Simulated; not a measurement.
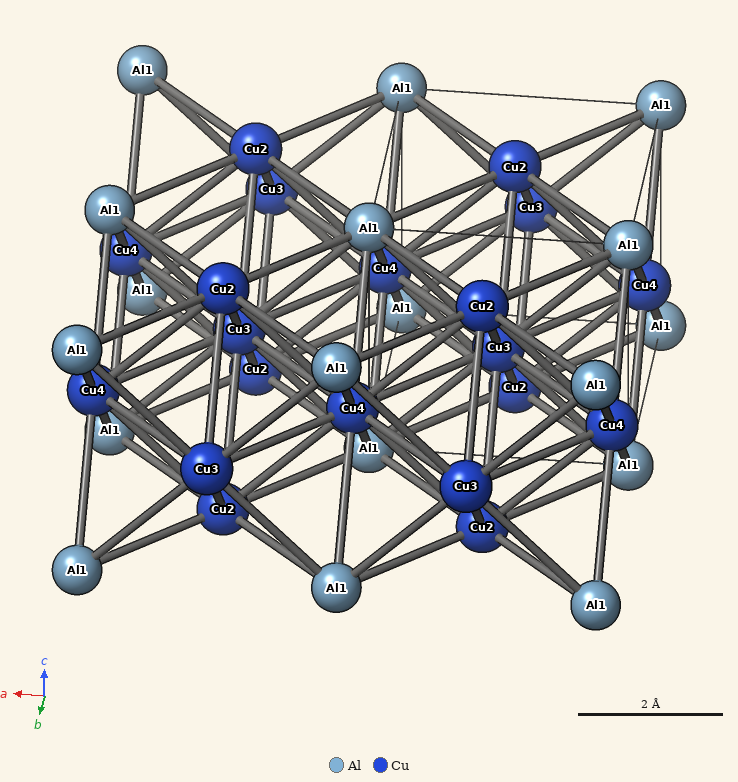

*The input geometry (ball-and-stick view of the cell of the calculation, repeated 2 × 2 × 1, seen at an oblique angle; atoms are numbered from 1 in the order of the input). An atom can appear more than once, as a periodic image.*

Near neighbours in the periodic cell (some may lie outside the picture): Al has 12 Cu at 2.57 Å; Cu has 4 Al at 2.57 Å and 8 Cu at 2.57 Å.

# Single-point calculation of AlCu₃

- system: AlCu₃ (4 atoms in the cell)
- method: DFT PBEsol, scalar-relativistic, plane waves, PAW, no spin polarisation

The structure derives from a Materials Project entry. Figures and captions count atoms from 1; the log counts them from 0 in places.

### The input
```yaml
crystal:
  lattice:
    - [3.63737667, 0.0, 0.0]
    - [0.0, 3.63737667, 0.0]
    - [0.0, 0.0, 3.63737667]
  atoms:
    - { symbol: Al, position: [0.0, 0.0, 0.0] }
    - { symbol: Cu, position: [0.5, 0.5, 0.0] }
    - { symbol: Cu, position: [0.5, 0.0, 0.5] }
    - { symbol: Cu, position: [0.0, 0.5, 0.5] }
basis:
  ecutwfc: 420
kpoints:
  mp_grid: { grid: [6, 6, 6] }
hamiltonian:
  xc: pbesol
scf:
  occupations: { method: gaussian, width: 0.1 }
output:
  forces: true
  stress: true
  eigenvalues: true
```

Run on 4 threads of Arm Neoverse V2, 24 GiB of memory available, shared host.

Launch command:
```bash
dft run input.yaml --threads 4 --pin off --max-ram 11264MiB --backend cpu --events-out ev --progress --plain --runs-dir out
```

### Output
```
Engine: dft, aarch64-unknown-linux-gnu
Pseudopotentials: kind: paw
Pseudopotential: Al, paw, valence charge 3, recommended cutoff 420 eV (normal), Al.paw
Pseudopotential: Cu, paw, valence charge 19, recommended cutoff 420 eV (normal), Cu.paw
Functional definition: PBEsol
  exchange = pbesol_x
  correlation = pbesol_c
Crystal: 4 atoms, lattice volume = 48.124 Å³
Basis set: ecut = 420 eV, 925 PW (Γ), exchange–correlation on 50×50×50 points (8 copies of the dense FFT grid, shifted against one another)
Bands: 36, of which v1, the nominal top of the filled ones, is band 30 counted from 1 (29 counted from 0)
Symmetry: 48 space group operations
Space group: Pm-3m (ITA 221), of the structure as read, at distance tolerance 3.6e-5 Å
k-points: 20 of 216
Non-local potential: Al, projectors of the file, l = 0: 2, l = 1: 2, l = 2: 1
Non-local potential: Cu, projectors of the file, l = 0: 3, l = 1: 2, l = 2: 3, l = 3: 1
PAW form: soft (Blöchl's): semilocal exchange-correlation on the pseudo side does not see the compensation charge
PAW frozen core: Al, regenerated for the run's functional, and the local potential with it (the file was generated under x = pbe(κ = 0.804, μ = 0.2195149727645171), c = pbe(β = 0.06672455060314922))
PAW frozen core: Cu, regenerated for the run's functional, and the local potential with it (the file was generated under x = pbe(κ = 0.804, μ = 0.2195149727645171), c = pbe(β = 0.06672455060314922))
PAW one-centre angular grid: Al, 110 points (default); XC on 64 Gauss nodes
PAW one-centre angular grid: Cu, 590 points (default); XC on 64 Gauss nodes
Initial density: superposition of atomic densities (neutral atoms: chi_scale 0, normalization atom), corrected by the library's trained network
Initial wavefunctions: pseudopotential atomic-orbital guess
Functional: x = pbesol(κ = 0.804, μ = 0.12345679012345678), c = pbesol(β = 0.046)
SCF iter   1: F=—  HF=-20291.674874 eV  |F-HF|=—  |Δ(HF+E_count)|=         —  Δρ=1.28e-2  dr2=3.76e-2  ethr=1.77e-3  ⟨swp⟩=5.5  Hψ=2586  notcnv=0  defer=9
preconditioner: auto → Resta (q_TF=auto, 2.830 Å⁻¹)  ε∞=14.2  [insulator: Δε(μ)=0.525 eV  Ē_g=8.856 eV  σ=0.100 eV  W_gap=0.75  n_scr=18 (ndim 8)  ℏωp=32.1 eV  f_vac=0.000  D(μ)=1.00/eV (n_scr^D=6)  ε∞_Penn≈14.2]
SCF iter   2: F=—  HF=-20291.665499 eV  |F-HF|=—  |Δ(HF+E_count)|=   9.38e-3  Δρ=8.91e-4  dr2=4.75e-4  ethr=6.27e-5  ⟨swp⟩=2.0  Hψ=1306  notcnv=0  defer=18
SCF iter   3: F=—  HF=-20291.665071 eV  |F-HF|=—  |Δ(HF+E_count)|=   4.28e-4  Δρ=1.22e-3  dr2=4.16e-4  ethr=7.91e-7  ⟨swp⟩=2.0  Hψ=1241  notcnv=0  defer=5
automatic band count: iteration 3 solves 35 bands in place of 36: the levels show a gap, and the empty bands left out lie too high to hold charge; the band table lists the bands solved (type scf.n_extra_bands for more)
SCF iter   4: F=—  HF=-20291.664903 eV  |F-HF|=—  |Δ(HF+E_count)|=   1.68e-4  Δρ=1.95e-4  dr2=2.92e-5  ethr=6.93e-7  ⟨swp⟩=2.4  Hψ=952  notcnv=0  defer=5
SCF iter   5: F=—  HF=-20291.664883 eV  |F-HF|=—  |Δ(HF+E_count)|=   1.97e-5  Δρ=7.14e-5  dr2=4.97e-6  ethr=4.87e-8  ⟨swp⟩=2.0  Hψ=1042  notcnv=0  defer=5
SCF iter   6: F=—  HF=-20291.664881 eV  |F-HF|=—  |Δ(HF+E_count)|=   1.84e-6  Δρ=1.35e-5  dr2=1.08e-7  ethr=8.29e-9  ⟨swp⟩=2.0  Hψ=986  notcnv=0  defer=5
SCF iter   7: F=-20291.664881 eV  HF=-20291.664881 eV  |F-HF|=1.94e-9  |Δ(HF+E_count)|=   2.86e-8  Δρ=3.35e-6  dr2=4.09e-9  ethr=1.67e-10  ⟨swp⟩=5.3  Hψ=2740  notcnv=0
SCF 1 converged in 7 iterations: F = -20291.664881 eV  dr2 = 4.09e-9
  greatest PAW one-centre occupation: 1.000 electrons in one spin orbital (limit 2), on the Cu atom at site 3 (counted from 0), in its partial waves of l = 0
```

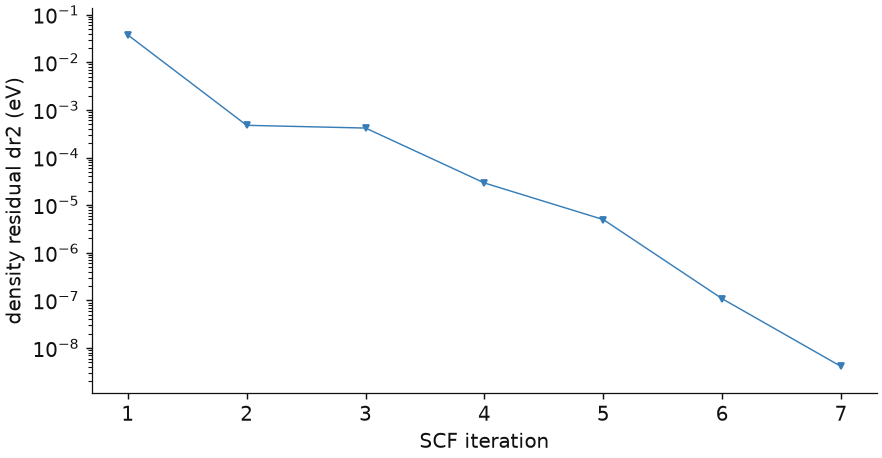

*Convergence of the self-consistent field: density residual dr2 against the SCF iteration.*

The residual falls at every step.

```
SCF converged after 7 iterations
Free energy (F): -20291.664881 eV
Harris-Foulkes:  -20291.664881 eV  (|F-HF|=1.94e-9)
Internal energy: -20291.659879 eV  (E = F + TS)
E sigma→0 (E₀):  -20291.662380 eV
Entropy (-TS):   -0.005002 eV (-1.250 meV/atom)
Fermi energy:    15.464616 eV
--- Per-component energies (eV) ---
  E_band       = -1156.675600
  E_kinetic    = 926.213022
  E_local      = -13930.577214  (includes V_loc(G=0)·N_el)
  E_nonlocal   = 1179.962307
  E_hartree    = 6195.501886
  E_xc         = -309.023927
  E_vxc        = -378.695399  (∫ρ·V_xc dr)
  E_paw        = -5329.710983  (= ΣΔE_a)
  E_vpaw       = -1344.585838  (= ΣTr[D̂ρ^β])
  E_aug_tail   = 0.000745  (compensation charges beyond the density's cutoff)
  E_ewald      = -9024.663461
  E_core_change = 0.637746  (= ΣΔE_core)
  E_smearing   = -0.005002  (= −TS)
  E_closure    = 0.000000  (closes the sum)
  Σ components = -20291.664881   (vs F -20291.664881, Δ=0.00e0)
--- Forces (eV/Å), atoms counted from 1 ---
  atom   1  Al    -0.00000000     0.00000000     0.00000000
  atom   2  Cu     0.00000000    -0.00000000     0.00000000
  atom   3  Cu     0.00000000    -0.00000000     0.00000000
  atom   4  Cu     0.00000000    -0.00000000    -0.00000000
  max |Σ_I F_I| component: 3.02e-28 eV/Å
--- Stress (GPa, compression-positive) ---
       -0.712479      -0.000000       0.000000
        0.000000      -0.712479       0.000000
       -0.000000       0.000000      -0.712479
  P = ⅓ Tr σ = -0.7125 GPa (-7.125 kbar)
--- Band table (eV; the first three rows and the last of 20) ---
  k-point 0: bands = ["-97.5046", "-97.4919", "-97.4919", "-55.0691", "-55.0691", "-55.0691", "-55.0512", "-55.0512", "-55.0512", "-54.9246", "-54.9246", "-54.9246", "4.5842", "9.9135", "10.4834", "10.4834", "10.7652", "10.7652", "10.7652", "12.1811", "12.1811", "12.1811", "12.8385", "12.8385", "13.0636", "13.3084", "13.3084", "13.3084", "14.9884", "14.9884", "14.9884", "19.6971", "19.6971", "20.4163", "25.7969"]
  k-point 1: bands = ["-97.5038", "-97.4927", "-97.4920", "-55.0674", "-55.0674", "-55.0672", "-55.0519", "-55.0519", "-55.0514", "-54.9267", "-54.9255", "-54.9255", "4.9063", "9.9573", "10.3430", "10.6532", "10.8101", "10.8101", "10.8272", "12.0853", "12.0853", "12.1176", "12.7053", "12.8390", "12.9501", "12.9501", "12.9736", "13.3086", "13.6577", "15.7090", "15.7090", "19.7598", "20.2350", "22.0674", "24.0909"]
  k-point 2: bands = ["-97.5019", "-97.4946", "-97.4920", "-55.0635", "-55.0635", "-55.0632", "-55.0538", "-55.0538", "-55.0516", "-54.9312", "-54.9275", "-54.9275", "5.8460", "9.0878", "10.4414", "10.9195", "10.9195", "10.9749", "11.0711", "11.8814", "11.8814", "11.9670", "12.1975", "12.5222", "12.5222", "12.6108", "12.6828", "12.8775", "13.3090", "17.2115", "17.2115", "19.9406", "20.6750", "21.4619", "21.4619"]
  k-point 19: bands = ["-97.4962", "-97.4962", "-97.4962", "-55.0851", "-55.0851", "-55.0851", "-55.0276", "-55.0276", "-55.0276", "-54.9905", "-54.9050", "-54.9050", "8.8518", "10.1869", "10.1869", "10.1869", "11.6878", "11.6878", "11.6878", "12.2919", "12.2919", "12.2919", "12.3256", "12.3256", "12.3256", "12.3949", "12.3949", "13.1336", "13.1336", "13.1336", "13.8242", "16.6712", "17.0789", "17.0789", "17.0790"]
```

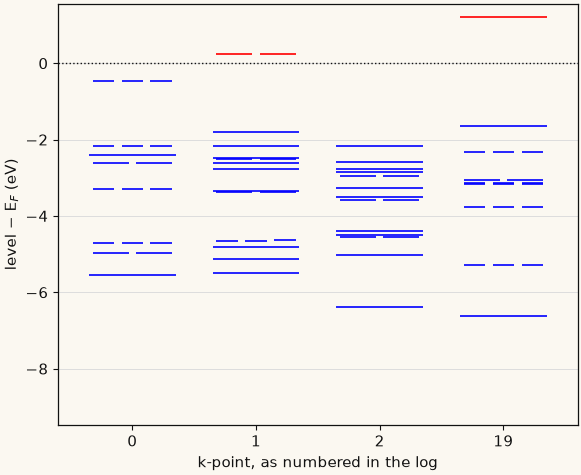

*Kohn–Sham levels near the Fermi level (dotted) at the few k-points that the log prints; levels within 0.02 eV of each other stand side by side.*

The system is metallic on the full mesh.

### Key numbers

| quantity | value |
| --- | --- |
| outcome | converged |
| space group (tolerance 0.01 Å) | Pm-3m (221) |
| electrons treated | 60 |
| free energy | −20291.6649 eV |
| Fermi energy | 15.465 eV |
| gap on the k-point mesh | none (metallic) |
| pressure | −0.71 GPa |
| largest force (length of the vector) | under 0.001 eV/Å |
| wall time | 0.71 s (CPU time 2 s) |
| peak memory | 0.33 GiB |
